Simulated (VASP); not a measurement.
# VSe2 with PBEsol + U: from relaxation to properties, part 11 of 15

What structure does VSe2 take at this level, and what are its properties? The start is a computed cell from the Materials Project.

VASP 6.6.1, plane waves and PAW; the level of theory is named at each step.

Still holding for the runs below: The magnetic order comes from the search above, where another run lay slightly lower; longer or canted patterns were not tried. The cell is doubled for it, so bands and modes from the zone boundary of the chemical cell fold onto Γ and the labels are those of the larger cell.

So far. Step 11 (Total and projected DOS (PBEsol + U)): The finer mesh and the other smearing move the Fermi level by +0.04 eV from the 9×9×9 run, a small shift, which tests the Fermi level alone. Of the states within 0.3 eV of the Fermi level, the largest shares in the PAW spheres are Se p 37 % and V d 34 %. The rest lies in smaller channels or between the spheres. Step 12 (Zone-centre phonons (PBEsol + U)): The three acoustic modes lie within 0.2 cm⁻¹ of zero, and all others are real.

## 13. Volume scan with PBEsol + U, volume scale 0.94

Level of this step: PBEsol, DFT+U (V d 5 eV), spin-polarised from an antiferromagnetic start; plane waves and PAW (V_sv, Se) (VASP).

An equation of state needs energies on both sides of the minimum, all on one mesh and cutoff.

Input file INCAR:

```
SYSTEM = VSe2
PREC = Accurate
ENCUT = 400
EDIFF = 1E-06
NELM = 100
ISMEAR = 0
SIGMA = 0.05
LREAL = .FALSE.
ALGO = Normal
GGA = PS
NBANDS = 34
ISPIN = 2
MAGMOM = 1.456 -1.456 0.068 -0.068 -0.068 0.068
LDAU = .TRUE.
LDAUTYPE = 2
LDAUL = 2 -1
LDAUU = 5 0
LDAUJ = 0 0
LDAUPRINT = 1
LASPH = .TRUE.
LMAXMIX = 4
LORBIT = 11
LWAVE = .FALSE.
LCHARG = .FALSE.
KPAR = 8
ISIF = 2
```

Input file POSCAR:

```
VSe2
1.0
    6.8107898826     -0.0701549718      0.0346188784
    1.6723194767      2.8965423002      0.0000000000
    3.4364687048     -0.0530179316      6.0644617719
V Se
2 4
Direct
    0.0000000000      0.0000000000      0.0000000000
    0.5000000000      0.0000000000      0.0000000000
    0.7951114579      0.3302464100      0.7492842642
    0.2951114579      0.3302464100      0.7492842642
    0.7048885421      0.6697535900      0.2507157358
    0.2048885421      0.6697535900      0.2507157358
```

Input file KPOINTS:

```
Automatic mesh
0
Gamma
9 9 9
0 0 0
```

Potentials, in the order of the species: V_sv and Se (PBE family, release 64).

Run with:

```console
> mpirun -np 8 vasp_std
```

The program printed:

```text
[... set-up lines as in an earlier step ...]
 entering main loop
       N       E                     dE             d eps       ncg     rms          rms(c)
DAV:   1     0.438089654861E+03    0.43809E+03   -0.21977E+04 31760   0.116E+03
DAV:   2     0.419752814715E+00   -0.43767E+03   -0.41914E+03 31426   0.354E+02
DAV:   3    -0.353308559613E+02   -0.35751E+02   -0.34523E+02 35424   0.917E+01
DAV:   4    -0.362762426227E+02   -0.94539E+00   -0.94163E+00 33454   0.136E+01
DAV:   5    -0.362865816431E+02   -0.10339E-01   -0.10332E-01 33236   0.165E+00    0.301E+01
DAV:   6    -0.388057262961E+02   -0.25191E+01   -0.60994E+01 33658   0.637E+01    0.352E+01
DAV:   7    -0.300212411597E+02    0.87845E+01   -0.67927E+01 32600   0.665E+01    0.124E+01
DAV:   8    -0.292917315863E+02    0.72951E+00   -0.72982E+00 29490   0.139E+01    0.510E+00
DAV:   9    -0.295757423028E+02   -0.28401E+00   -0.21488E+00 30240   0.597E+00    0.310E+00
DAV:  10    -0.297574661215E+02   -0.18172E+00   -0.37321E-01 30654   0.347E+00    0.201E+00
DAV:  11    -0.298692383635E+02   -0.11177E+00   -0.11218E-01 30986   0.232E+00    0.104E+00
DAV:  12    -0.299087573335E+02   -0.39519E-01   -0.37239E-02 29940   0.122E+00    0.678E-01
DAV:  13    -0.299252480050E+02   -0.16491E-01   -0.17507E-02 29194   0.878E-01    0.433E-01
DAV:  14    -0.299305132425E+02   -0.52652E-02   -0.96256E-03 30686   0.686E-01    0.276E-01
DAV:  15    -0.299315504174E+02   -0.10372E-02   -0.14100E-03 31922   0.339E-01    0.130E-01
DAV:  16    -0.299321803860E+02   -0.62997E-03   -0.19480E-03 31764   0.330E-01    0.126E-01
DAV:  17    -0.299326673846E+02   -0.48700E-03   -0.54148E-04 32080   0.239E-01    0.723E-02
DAV:  18    -0.299327769601E+02   -0.10958E-03   -0.28147E-04 29624   0.942E-02    0.563E-02
DAV:  19    -0.299329617967E+02   -0.18484E-03   -0.60772E-04 29844   0.139E-01    0.374E-02
DAV:  20    -0.299331088242E+02   -0.14703E-03   -0.48267E-04 29076   0.123E-01    0.326E-02
DAV:  21    -0.299332313698E+02   -0.12255E-03   -0.57946E-04 30148   0.141E-01    0.232E-02
DAV:  22    -0.299332936490E+02   -0.62279E-04   -0.36013E-04 29084   0.103E-01    0.220E-02
DAV:  23    -0.299333284767E+02   -0.34828E-04   -0.21304E-04 29264   0.837E-02    0.193E-02
DAV:  24    -0.299333490054E+02   -0.20529E-04   -0.13563E-04 29616   0.666E-02    0.103E-02
DAV:  25    -0.299333548139E+02   -0.58085E-05   -0.30536E-05 29226   0.319E-02    0.401E-03
DAV:  26    -0.299333555325E+02   -0.71860E-06   -0.43653E-06 23800   0.122E-02
   1 F= -.29933356E+02 E0= -.29932718E+02  d E =-.127426E-02  mag=    -0.0000
```

The job ended after 3.3 min (8 MPI ranks of Intel Xeon 6975P-C (Granite Rapids), shared host; peak memory 6.8 GiB).

Parts of OUTCAR (step 13):

```text
   ENCUT  =  400.0 eV  29.40 Ry    5.42 a.u.  11.11  5.45 11.37*2*pi/ulx,y,z

   NELECT =      50.0000    total number of electrons

atom =   1  type =  1  l = 2

 onsite density matrix

spin component  1

  0.3503 -0.0633  0.1836 -0.0061 -0.0653
 -0.0633  0.3689 -0.0617 -0.0341 -0.0791
  0.1836 -0.0617  0.7525  0.1068 -0.1060
 -0.0061 -0.0341  0.1068  0.4082 -0.0633
 -0.0653 -0.0791 -0.1060 -0.0633  0.2749

spin component  2

  0.1403 -0.0004 -0.0126 -0.0994 -0.0010
 -0.0004  0.2393 -0.0015  0.0192 -0.0998
 -0.0126 -0.0015  0.0521  0.0026  0.0073
 -0.0994  0.0192  0.0026  0.2171 -0.0004
 -0.0010 -0.0998  0.0073 -0.0004  0.1391

 occupancies and eigenvectors

  o =  0.0470  v =  0.0000  0.0000  0.0000  0.0000  0.0000 -0.3129  0.1042 -0.9089 -0.1805  0.1806      0.0000  0.0000  0.0000  0.0000  0.0000  0.0000  0.0000  0.0000  0.0000  0.0000
  o =  0.0737  v =  0.0000  0.0000  0.0000  0.0000  0.0000  0.6270 -0.2758 -0.4142  0.4777 -0.3620      0.0000  0.0000  0.0000  0.0000  0.0000  0.0000  0.0000  0.0000  0.0000  0.0000
  o =  0.0798  v =  0.0000  0.0000  0.0000  0.0000  0.0000  0.4313  0.4382 -0.0000  0.2530  0.7470      0.0000  0.0000  0.0000  0.0000  0.0000  0.0000  0.0000  0.0000  0.0000  0.0000
  o =  0.1647  v = -0.4236 -0.4600  0.0000 -0.2656 -0.7337  0.0000  0.0000  0.0000  0.0000  0.0000      0.0000  0.0000  0.0000  0.0000  0.0000  0.0000  0.0000  0.0000  0.0000  0.0000
  o =  0.2783  v =  0.0000  0.0000  0.0000  0.0000  0.0000  0.5089  0.4038 -0.0484 -0.6995 -0.2938      0.0000  0.0000  0.0000  0.0000  0.0000  0.0000  0.0000  0.0000  0.0000  0.0000
  o =  0.2856  v =  0.7535 -0.1016 -0.4490  0.1760 -0.4351  0.0000  0.0000  0.0000  0.0000  0.0000      0.0000  0.0000  0.0000  0.0000  0.0000  0.0000  0.0000  0.0000  0.0000  0.0000
  o =  0.3091  v =  0.0000  0.0000  0.0000  0.0000  0.0000 -0.2530  0.7470 -0.0000  0.4313 -0.4382      0.0000  0.0000  0.0000  0.0000  0.0000  0.0000  0.0000  0.0000  0.0000  0.0000
  o =  0.3986  v = -0.2579 -0.4714 -0.1502  0.8164  0.1489  0.0000  0.0000  0.0000  0.0000  0.0000      0.0000  0.0000  0.0000  0.0000  0.0000  0.0000  0.0000  0.0000  0.0000  0.0000
  o =  0.4217  v =  0.2656 -0.7337 -0.0000 -0.4236  0.4600  0.0000  0.0000  0.0000  0.0000  0.0000      0.0000  0.0000  0.0000  0.0000  0.0000  0.0000  0.0000  0.0000  0.0000  0.0000
  o =  0.8841  v = -0.3401  0.1322 -0.8808 -0.2290  0.1964  0.0000  0.0000  0.0000  0.0000  0.0000      0.0000  0.0000  0.0000  0.0000  0.0000  0.0000  0.0000  0.0000  0.0000  0.0000

atom =   2  type =  1  l = 2

 onsite density matrix

spin component  1

spin component  2

 occupancies and eigenvectors

  o =  0.0470  v = -0.3129  0.1042 -0.9089 -0.1805  0.1806  0.0000  0.0000  0.0000  0.0000  0.0000      0.0000  0.0000  0.0000  0.0000  0.0000  0.0000  0.0000  0.0000  0.0000  0.0000
  o =  0.0737  v =  0.6270 -0.2758 -0.4142  0.4777 -0.3620  0.0000  0.0000  0.0000  0.0000  0.0000      0.0000  0.0000  0.0000  0.0000  0.0000  0.0000  0.0000  0.0000  0.0000  0.0000
  o =  0.0798  v =  0.4313  0.4382 -0.0000  0.2530  0.7470  0.0000  0.0000  0.0000  0.0000  0.0000      0.0000  0.0000  0.0000  0.0000  0.0000  0.0000  0.0000  0.0000  0.0000  0.0000
  o =  0.1647  v =  0.0000  0.0000  0.0000  0.0000  0.0000 -0.4236 -0.4600  0.0000 -0.2656 -0.7337      0.0000  0.0000  0.0000  0.0000  0.0000  0.0000  0.0000  0.0000  0.0000  0.0000
  o =  0.2783  v =  0.5089  0.4038 -0.0484 -0.6995 -0.2938  0.0000  0.0000  0.0000  0.0000  0.0000      0.0000  0.0000  0.0000  0.0000  0.0000  0.0000  0.0000  0.0000  0.0000  0.0000
  o =  0.2856  v =  0.0000  0.0000  0.0000  0.0000  0.0000  0.7535 -0.1016 -0.4490  0.1760 -0.4351      0.0000  0.0000  0.0000  0.0000  0.0000  0.0000  0.0000  0.0000  0.0000  0.0000
  o =  0.3091  v = -0.2530  0.7470 -0.0000  0.4313 -0.4382  0.0000  0.0000  0.0000  0.0000  0.0000      0.0000  0.0000  0.0000  0.0000  0.0000  0.0000  0.0000  0.0000  0.0000  0.0000
  o =  0.3986  v =  0.0000  0.0000  0.0000  0.0000  0.0000 -0.2579 -0.4714 -0.1502  0.8164  0.1489      0.0000  0.0000  0.0000  0.0000  0.0000  0.0000  0.0000  0.0000  0.0000  0.0000
  o =  0.4217  v =  0.0000  0.0000  0.0000  0.0000  0.0000  0.2656 -0.7337 -0.0000 -0.4236  0.4600      0.0000  0.0000  0.0000  0.0000  0.0000  0.0000  0.0000  0.0000  0.0000  0.0000
  o =  0.8841  v =  0.0000  0.0000  0.0000  0.0000  0.0000 -0.3401  0.1322 -0.8808 -0.2290  0.1964      0.0000  0.0000  0.0000  0.0000  0.0000  0.0000  0.0000  0.0000  0.0000  0.0000

 E-fermi :   5.2981

 spin component 1
 k-point     1 :       0.0000    0.0000    0.0000
  band No.  band energies     occupation
    ...
     20       3.5773      1.00000
     21       3.8171      1.00000
     22       4.4906      1.00000
     23       4.5863      1.00000
     24       5.2571      0.87720
     25       5.8193      0.00000
     26       6.0214      0.00000
     27       6.2248      0.00000
     28       6.4778      0.00000
     29       7.0257      0.00000
    ...

 k-point     2 :       0.1111   -0.0000    0.0000
  band No.  band energies     occupation
    ...
     20       3.4078      1.00000
     21       3.7181      1.00000
     22       4.4659      1.00000
     23       4.6289      1.00000
     24       5.2111      0.99310
     25       5.6233      0.00000
     26       5.7429      0.00000
     27       6.3288      0.00000
     28       6.5449      0.00000
     29       7.1083      0.00000
    ...

  Total        4.1950683      4.4280248      4.5045676      0.2017462      0.0645759     -0.1113043
  in kB       56.0094460     59.1197086     60.1416513      2.6935664      0.8621691     -1.4860530
  external PRESSURE =      58.4236019 kB  Pullay stress =       0.0000000 kB

 POSITION                                       TOTAL-FORCE (eV/Angst)
 -----------------------------------------------------------------------------------
      0.00000      0.00000      0.00000        -0.000000     -0.000000     -0.000000
      3.40539     -0.03508      0.01731        -0.000000     -0.000000     -0.000000
      8.54251      0.86107      4.57153         0.026349     -0.015213     -0.670563
      5.13711      0.89614      4.55422         0.026349     -0.015213     -0.670563
      6.78247      1.87723      1.54486        -0.026349      0.015213      0.670563
      3.37707      1.91230      1.52755        -0.026349      0.015213      0.670563
 -----------------------------------------------------------------------------------
    total drift:                                0.000000      0.000000      0.000000

  FREE ENERGIE OF THE ION-ELECTRON SYSTEM (eV)
  ---------------------------------------------------
  free  energy   TOTEN  =       -29.9333555325 eV

  energy  without entropy=      -29.9320812692  energy(sigma->0) =      -29.93271840

 magnetization (x)
# of ion       s       p       d       tot
------------------------------------------
    1        0.012   0.012   1.361   1.386
    2       -0.012  -0.012  -1.361  -1.386
    3        0.002   0.057  -0.003   0.056
    4       -0.002  -0.057   0.003  -0.056
    5       -0.002  -0.057   0.003  -0.056
    6        0.002   0.057  -0.003   0.056
--------------------------------------------------
tot          0.000   0.000   0.000   0.000

[... 3 parts as in an earlier step ...]

[... 13 further parts left out ...]
```

The scan keeps the cell's shape and the fractional positions fixed.

This step gave:

- SCF cycles: 26
- irreducible k-points: 205
- free energy (TOTEN): -29.93 eV
- energy at zero smearing: -29.93 eV
- Fermi energy: 5.298 eV
- pressure: 5.842 GPa

Spin moment in the PAW sphere by atom:

```csv
atom,spin moment in the PAW sphere (μB)
V1,1.39
V2,-1.39
Se3,0.06
Se4,-0.06
Se5,-0.06
Se6,0.06
```

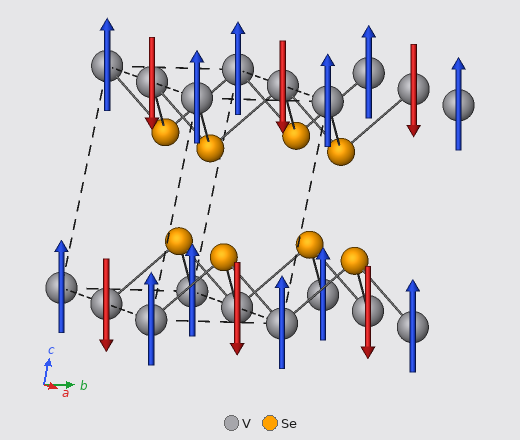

Spin moment in the PAW sphere as arrows, the longest 1.39 μB. Up and down stand for the sign. Arrows give size and sign along the axis of quantisation, drawn up and down the page. The two directions have two colours. Bonds to atoms that aren't drawn are left out. 1×2×1 cells are drawn. Some periodic images of atoms are drawn too.

Force by atom:

```csv
atom,x (eV/Å),y (eV/Å),z (eV/Å),size
V1,0.000,0.000,0.000,0.000
V2,0.000,0.000,0.000,0.000
Se3,0.026,-0.015,-0.671,0.671
Se4,0.026,-0.015,-0.671,0.671
Se5,-0.026,0.015,0.671,0.671
Se6,-0.026,0.015,0.671,0.671
```

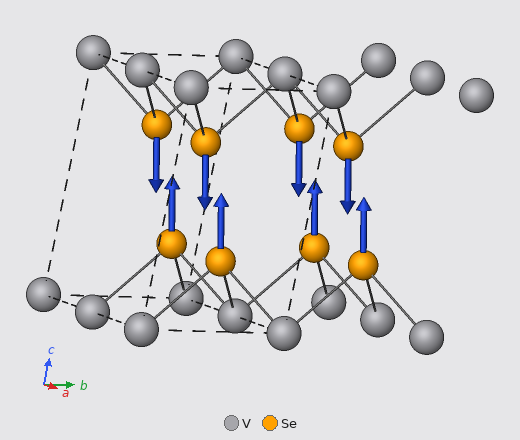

Force as arrows, the longest 0.671 eV/Å. Bonds to atoms that aren't drawn are left out. 1×2×1 cells are drawn. Some periodic images of atoms are drawn too.

The pressure here is 5.84 GPa.

(Part 11 of 15 ends here.)

[Lines on the potential files, build, host, timing and source positions are cut from VASP's logs without a mark.]

[Logs are printed without paths, hosts, clocks, repeated set-up lines and the standing remarks that a program may print on its own settings, such as how far it seeks lower states.]

[Hosts, paths, dates, database ids (printed as entryN), source tags and the programs' standing remarks are cut or masked in the printed files.]

[A measured line is paired with the nearest computed mode of its activity, which favours agreement.]

[In band tables of VASP the shares of atoms and orbitals are scaled to a sum of 1 inside the atoms' spheres.]
